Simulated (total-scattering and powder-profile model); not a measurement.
# Reading crystallite size from peak widths: BaVO₃

BaVO₃ in the trigonal space group P3̄m1; a = 5.778 Å and c = 11.741 Å (computed by DFT). The lines were simulated for X-rays of 0.4592 Å with everything equal but the crystallites: large ones, ones of 50 nm and 12 nm, and ones with a microstrain of 0.1 %. The left panel shows the shape that the simulation gives one line, without its neighbours; the right one shows the widths of all lines.

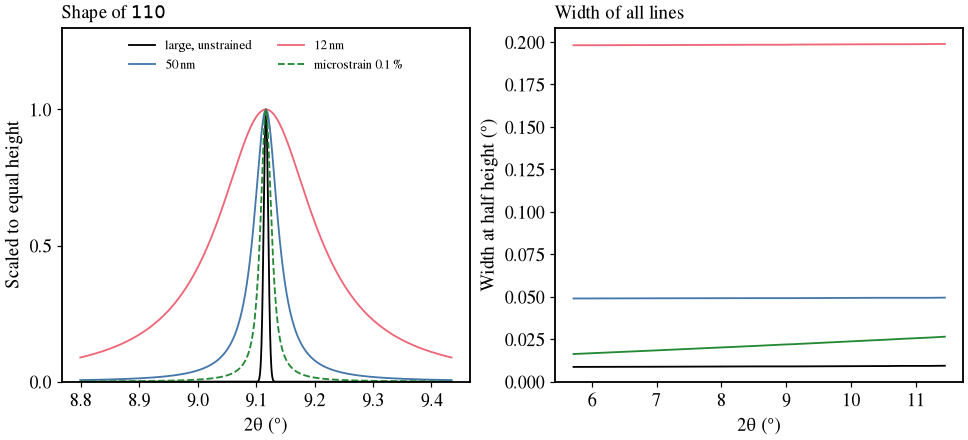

(110) at 9.1° is 0.009° wide for large, unstrained crystallites, which is the instrument's share, and 0.199° for crystallites of 12 nm. Scherrer's formula D = 0.9λ/(β cos θ), with the difference of 0.190° as β, gives 12.5 nm, close to the 12 nm put in. Microstrain, a spread of the lattice constants, broadens lines by 4ε tan θ and so acts most at high angles, while the size broadens them by 1/cos θ, nearly evenly at low angles. That difference tells the two apart. The run says nothing on whether this crystal structure is the stable one.
